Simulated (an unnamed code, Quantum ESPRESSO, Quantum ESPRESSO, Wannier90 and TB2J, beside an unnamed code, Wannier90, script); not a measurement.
## MnPd: exchange couplings from Wannier functions

Aim: the exchange couplings of MnPd from a Wannier model by TB2J, checked against a sum over the plane-wave states themselves.

Main program and level: Quantum ESPRESSO, Wannier90 and TB2J, beside the unnamed code; PBE, plane waves, collinear spins.

In doubt: a PseudoDojo file used here is known to give poor structures and forces, which bears on pressures, cells, forces and phonons.

**1. Set-up**

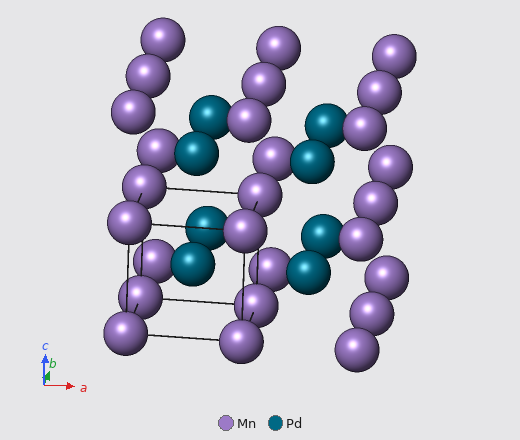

Start, viewed slightly off an axis; manganese light purple, palladium blue. 2×2×2 cells are drawn. Some periodic images of atoms are drawn too.

The cell is taken from the Materials Project. The cell comes from a database of computed structures and need not be a phase that has been made.

**2. Collinear state**

Isotropic couplings come from the two spin channels of a collinear state, so this run has no spin–orbit coupling. It also sets the energy scale for the windows.

Starting order: parallel moments.

scf.in

```
&control
  calculation = 'scf', prefix = 'w', outdir = './tmp', pseudo_dir = './pseudo'
/
&system
  ibrav = 0, nat = 2, ntyp = 2
  ecutwfc = 82
  occupations = 'smearing', smearing = 'fd', degauss = 0.003675
  nbnd = 29
  nspin = 2
  starting_magnetization(1) = 0.350
/
&electrons
  conv_thr = 1e-09, mixing_beta = 0.2, mixing_mode = 'plain', electron_maxstep = 100
/
CELL_PARAMETERS angstrom
 3.11012508 0.00000000 0.00000000
 0.00000000 3.11012508 0.00000000
 0.00000000 0.00000000 3.11012508
ATOMIC_SPECIES
 Mn 1.0 Mn.upf
 Pd 1.0 Pd.upf
ATOMIC_POSITIONS crystal
 Mn 0.00000000 0.00000000 0.00000000
 Pd 0.50000000 0.50000000 0.50000000
K_POINTS automatic
 5 5 5 0 0 0
```

The run is started by

```
> OMP_NUM_THREADS=1 mpirun -n 2 pw.x -nk 2 -in scf.in > scf.out
```

The log of the run:

```text
[excerpt: banner, timings and solver notes left out]
Program PWSCF v.7.5 starts
     bravais-lattice index     =            0
     lattice parameter (alat)  =       5.8773  a.u.
     unit-cell volume          =     203.0160 (a.u.)^3
     number of atoms/cell      =            2
     number of atomic types    =            2
     number of electrons       =        33.00
     number of Kohn-Sham states=           29
     kinetic-energy cutoff     =      82.0000  Ry
     charge density cutoff     =     328.0000  Ry
     scf convergence threshold =      1.0E-09
     mixing beta               =       0.2000
     number of iterations used =            8  plain     mixing
     Exchange-correlation= PBE
                           (   1   4   3   4   0   0   0)
     celldm(1)=   5.877285  celldm(2)=   0.000000  celldm(3)=   0.000000
     celldm(4)=   0.000000  celldm(5)=   0.000000  celldm(6)=   0.000000
     crystal axes: (cart. coord. in units of alat)
               a(1) = (   1.000000   0.000000   0.000000 )
               a(2) = (   0.000000   1.000000   0.000000 )
               a(3) = (   0.000000   0.000000   1.000000 )
     reciprocal axes: (cart. coord. in units 2 pi/alat)
               b(1) = (  1.000000  0.000000  0.000000 )
               b(2) = (  0.000000  1.000000  0.000000 )
               b(3) = (  0.000000  0.000000  1.000000 )
     PseudoPot. # 1 for Mn read from file:
     ./pseudo/Mn.upf
     Pseudo is Norm-conserving + core correction, Zval = 15.0
     Generated using ONCVPSP code by D. R. Hamann
     PseudoPot. # 2 for Pd read from file:
     ./pseudo/Pd.upf
     Pseudo is Norm-conserving + core correction, Zval = 18.0
     Generated using ONCVPSP code by D. R. Hamann
     atomic species   valence    mass     pseudopotential
     Mn               15.00     1.00000     Mn( 1.00)
     Pd               18.00     1.00000     Pd( 1.00)
     Starting magnetic structure
     atomic species   magnetization
     Mn              0.350
     Pd              0.000
     48 Sym. Ops., with inversion, found
   Cartesian axes
     site n.     atom                  positions (alat units)
         1        Mn     tau(   1) = (   0.0000000   0.0000000   0.0000000  )
         2        Pd     tau(   2) = (   0.5000000   0.5000000   0.5000000  )
     number of k points=    10  Fermi-Dirac smearing, width (Ry)=  0.0037
[... cut ...]
          k = 0.2000 0.2000 0.2000 (  2560 PWs)   bands (ev):
   -67.2252 -59.7909 -32.9573 -32.9573 -32.9557 -28.4292 -28.4257 -28.4257
    11.6707  13.5417  13.5417  14.3532  14.3532  14.6225  18.5512  18.5512
    18.7744  19.1825  19.1825  24.6697  24.6697  25.5585  33.1191  33.1191
    35.2211  35.9529  35.9529  38.6029  39.0768
          k = 0.2000 0.2000 0.4000 (  2539 PWs)   bands (ev):
   -67.2233 -59.7894 -32.9891 -32.9548 -32.9528 -28.4494 -28.4266 -28.4240
    12.7582  13.5703  13.7516  13.9949  14.3208  15.3421  17.7621  18.3402
    18.6377  19.5090  19.6132  21.3812  27.0533  27.2316  29.9993  30.0649
    34.8171  36.4113  37.0520  38.7215  40.2933
          k = 0.2000 0.4000 0.4000 (  2539 PWs)   bands (ev):
   -67.2215 -59.7878 -32.9872 -32.9868 -32.9502 -28.4467 -28.4457 -28.4245
    12.6510  13.6109  13.7239  13.7853  15.3319  15.9859  17.7493  17.8549
    19.1685  19.7834  20.5277  21.8036  24.5971  26.4019  28.4671  30.8155
    31.4311  33.5267  39.6455  40.4844  42.3654
          k = 0.4000 0.4000 0.4000 (  2515 PWs)   bands (ev):
   -67.2197 -59.7863 -32.9829 -32.9817 -32.9817 -28.4477 -28.4477 -28.4462
    13.0102  13.2412  13.2412  15.3405  15.3405  16.0263  17.3544  17.3544
    19.8203  19.8203  22.2833  24.4997  24.4997  25.3496  27.2112  27.6835
    27.6835  30.2429  43.5641  43.5641  44.0798
     the Fermi energy is    17.6344 ev
!    total energy              =    -488.85280840 Ry
     estimated scf accuracy    <          1.2E-10 Ry
     smearing contrib. (-TS)   =      -0.00107018 Ry
     internal energy E=F+TS    =    -488.85173822 Ry
     The total energy is F=E-TS. E is the sum of the following terms:
     one-electron contribution =    -180.31982783 Ry
     hartree contribution      =     109.26382202 Ry
     xc contribution           =     -79.08119490 Ry
     ewald contribution        =    -338.71453751 Ry
     total magnetization       =     4.49 Bohr mag/cell
     absolute magnetization    =     4.56 Bohr mag/cell
     convergence has been achieved in  15 iterations
     XML data file, charge density, pseudopotentials, collected wavefunctions
     Called by init_run:
     Called by electrons:
     Called by c_bands:
     Called by *egterg:
     Called by h_psi:
                                        0.00s GPU  (     432 calls)
     General routines
     Parallel routines
=------------------------------------------------------------------------------=
   JOB DONE.
=------------------------------------------------------------------------------=
=------------------------------------------------------------------------------=
   JOB DONE.
=------------------------------------------------------------------------------=
```

It took 12 s on 2 MPI ranks of Arm Neoverse V2, shared host; 25 s of CPU time.

This step gave:

| Quantity | Value |
| --- | --- |
| Fermi energy | 17.63 eV |
| magnetization | 4.49 μB |
| absolute magnetization | 4.56 μB |

Spin moment in the sphere by atom:

```
atom  spin moment in the sphere (μB)
 Mn1                            3.96
 Pd2                            0.39
```

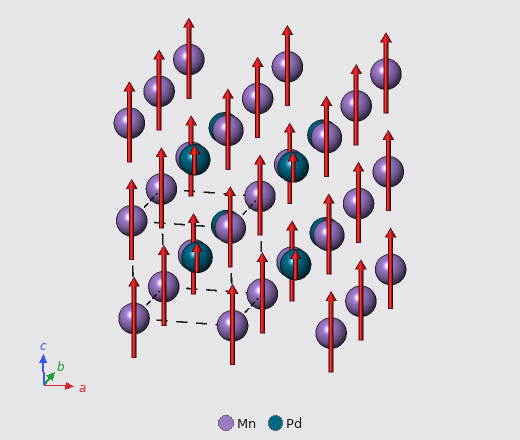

Spin moment in the sphere as arrows, the longest 3.96 μB. Up and down stand for the sign. Arrows give size and sign along the axis of quantisation, drawn up and down the page. Each arrow also spans its atom, so small moments look longer than they are. 2×2×2 cells are drawn. Some periodic images of atoms are drawn too.

The run ends ferromagnetic, in the typed pattern.

**3. Non-self-consistent run**

This interface needs every point of a uniform mesh, without symmetry, and many empty states for the outer window.

nscf.in

```
&control
  calculation = 'nscf', prefix = 'w', outdir = './tmp', pseudo_dir = './pseudo', verbosity = 'low'
/
&system
  ibrav = 0, nat = 2, ntyp = 2
  ecutwfc = 82
  occupations = 'smearing', smearing = 'fd', degauss = 0.003675
  nbnd = 46
  nspin = 2
  starting_magnetization(1) = 0.350
  nosym = .true., noinv = .true.
/
&electrons
  conv_thr = 1e-09, mixing_beta = 0.2, mixing_mode = 'plain', electron_maxstep = 100, diago_full_acc = .true.
/
CELL_PARAMETERS angstrom
 3.11012508 0.00000000 0.00000000
 0.00000000 3.11012508 0.00000000
 0.00000000 0.00000000 3.11012508
ATOMIC_SPECIES
 Mn 1.0 Mn.upf
 Pd 1.0 Pd.upf
ATOMIC_POSITIONS crystal
 Mn 0.00000000 0.00000000 0.00000000
 Pd 0.50000000 0.50000000 0.50000000
K_POINTS crystal
125
 0.0000000000 0.0000000000 0.0000000000 0.00800000
 0.0000000000 0.0000000000 0.2000000000 0.00800000
 0.0000000000 0.0000000000 0.4000000000 0.00800000
 ... (the rest of the uniform mesh)
```

The run is started by

```
> OMP_NUM_THREADS=1 mpirun -n 2 pw.x -nk 2 -in nscf.in > nscf.out
```

The log of the run:

```text
[excerpt: banner, timings and solver notes left out]
[banner, memory and clock lines left out]
     bravais-lattice index     =            0
     lattice parameter (alat)  =       5.8773  a.u.
     unit-cell volume          =     203.0160 (a.u.)^3
     number of atoms/cell      =            2
     number of atomic types    =            2
     number of electrons       =        33.00
     number of Kohn-Sham states=           46
     kinetic-energy cutoff     =      82.0000  Ry
     charge density cutoff     =     328.0000  Ry
[...]
new r_m :   0.3572 (alat units)  2.0996 (a.u.) for type    2
     The potential is recalculated from file :
     ./tmp/w.save/charge-density
     Starting wfcs are   19 randomized atomic wfcs +   27 random wfcs
     Band Structure Calculation
     End of band structure calculation
     Number of k-points >= 100: set verbosity='high' to print the bands.
     the Fermi energy is    17.6344 ev
     (compare with:    17.6344 eV, computed in scf)
     XML data file, pseudopotentials, collected wavefunctions
                                        0.00s GPU  (    4310 calls)
                                        0.00s GPU  (    4310 calls)
```

The job ended after 2 min (2 MPI ranks; 3.9 min of CPU time).

**4. The interface to Wannier90, spin up**

Overlaps and projections are written for Wannier90; the same call with spin_component = 'down' serves the other channel.

pw2wan.in

```
&inputpp
  outdir = './tmp', prefix = 'w', seedname = 'w_up'
  write_mmn = .true., write_amn = .true., spin_component = 'up'
/
```

The run is started by

```
> OMP_NUM_THREADS=1 mpirun -n 2 pw2wannier90.x -in pw2wan.in > pw2wannier90_up.out
```

The log of the run:

```text
[excerpt: banner, timings and solver notes left out]
[banner, memory and clock lines left out]
     Reading nscf_save data
     ./tmp/w.save/
     IMPORTANT: XC functional enforced from input :
     Exchange-correlation= PBE
                           (   1   4   3   4   0   0   0)
     Any further DFT definition will be discarded
     Please, verify this is what you really want
     Reading collected, re-writing distributed wavefunctions
      Spin CASE ( up )
  Wannier mode is: standalone
  -----------------
  *** Reading nnkp
  -----------------
[...]
[... cut ...]
    0.500000    0.500000    0.500000  2  4  1    1.000000
    0.500000    0.500000    0.500000  2  5  1    1.000000
  Reading data about k-point neighbours
  All neighbours are found
  Opening pp-files
  *** Compute  A projections
  Number of local k points =      250
  AMN calculated
  ---------------
  *** Compute  M
  ---------------
  Number of local k points =      250
  MMN calculated
  *** Orbital terms are not computed
  *** SHC terms are not computed
  ----------------
  *** Write bands
  ----------------
  *** Plot info is not printed
  *** Parity info is not printed
  ------------
  *** Stop pp
  ------------
     Internal routines:
     Internal routines:
```

Elapsed: 30 s, on 2 MPI ranks; 59 s of CPU time.

**5. Wannier90, spin up**

The subspace is chosen for smoothness across the zone with the frozen states kept; with no localisation steps the functions are the projections of the trial orbitals on that subspace.

w_up.win

```
num_wann = 18
num_bands = 38
exclude_bands = 1-8
dis_win_max = 60.9
dis_froz_max = 20.63
dis_num_iter = 100
dis_conv_tol = 1e-7
dis_mix_ratio = 0.8
num_iter = 0
conv_tol = 1e-6
conv_window = 4
num_print_cycles = 50
guiding_centres = true
write_hr = true
write_xyz = true
begin projections
f=0.000000,0.000000,0.000000:s;p;d
f=0.500000,0.500000,0.500000:s;p;d
end projections
begin unit_cell_cart
ang
 3.11012508 0.00000000 0.00000000
 0.00000000 3.11012508 0.00000000
 0.00000000 0.00000000 3.11012508
end unit_cell_cart
begin atoms_frac
Mn 0.00000000 0.00000000 0.00000000
Pd 0.50000000 0.50000000 0.50000000
end atoms_frac
mp_grid = 5 5 5
begin kpoints
 0.0000000000 0.0000000000 0.0000000000
 0.0000000000 0.0000000000 0.2000000000
 0.0000000000 0.0000000000 0.4000000000
 ... (the rest of the uniform mesh)
end kpoints
```

The run is started by

```
> OMP_NUM_THREADS=1 mpirun -n 2 wannier90.x w_up > wannier90_up.out
```

The log of the run:

```text
[excerpt: banners, tables of k-points and intermediate centres left out]
                                    SYSTEM
                                    ------
                              Lattice Vectors (Ang)
                    a_1     3.110125   0.000000   0.000000
                    a_2     0.000000   3.110125   0.000000
                    a_3     0.000000   0.000000   3.110125
                   Unit Cell Volume:      30.08386  (Ang^3)
                        Reciprocal-Space Vectors (Ang^-1)
                    b_1     2.020236   0.000000   0.000000
[...]
 All done: wannier90 exiting
```

Read from the output:

| Property | Result |
| --- | --- |
| gauge-invariant spread | 11.94 Å² |
| diagonal spread | 0 Å² |
| off-diagonal spread | 9.056 Å² |
| total spread | 21.00 Å² |

Interpolated by postw90 (geninterp) along a path through the zone, the model misses the run's bands near the Fermi energy by 18 meV r.m.s. (68 meV at most).

**6. Wannier90, spin down**

w_dn.win is the same file as w_up.win; the overlaps are those of the other spin channel.

The run is started by

```
> OMP_NUM_THREADS=1 mpirun -n 2 wannier90.x w_dn > wannier90_dn.out
```

The log of the run:

```text
[excerpt: banners, tables of k-points and intermediate centres left out]
                                    SYSTEM
                                    ------
                              Lattice Vectors (Ang)
                    a_1     3.110125   0.000000   0.000000
                    a_2     0.000000   3.110125   0.000000
                    a_3     0.000000   0.000000   3.110125
                   Unit Cell Volume:      30.08386  (Ang^3)
                        Reciprocal-Space Vectors (Ang^-1)
                    b_1     2.020236   0.000000   0.000000
[...]
 All done: wannier90 exiting
```

This step gave:

* gauge-invariant spread: 12.30 Å²
* diagonal spread: 0 Å²
* off-diagonal spread: 9.409 Å²
* total spread: 21.71 Å²

Interpolated by postw90 (geninterp) along a path through the zone, the model misses the run's bands near the Fermi energy by 11 meV r.m.s. (60 meV at most).

(Continued in part 2 of 2.)

[Logs and program files are shortened in this print: banners, set-up blocks, solver, clock and traceback lines can be left out without a mark of their own.]

[Logs are printed without paths, hosts, clocks, repeated set-up lines and the standing remarks that a program may print on its own settings, such as how far it seeks lower states.]

[Hosts, paths, dates, database ids (printed as entryN), source tags and the programs' standing remarks are cut or masked in the printed files.]

[Where a cell is said to come from a database of computed structures, the database is the Materials Project.]

[Lattice constants of own cells that a recipe calls measured were typed without a cited source.]
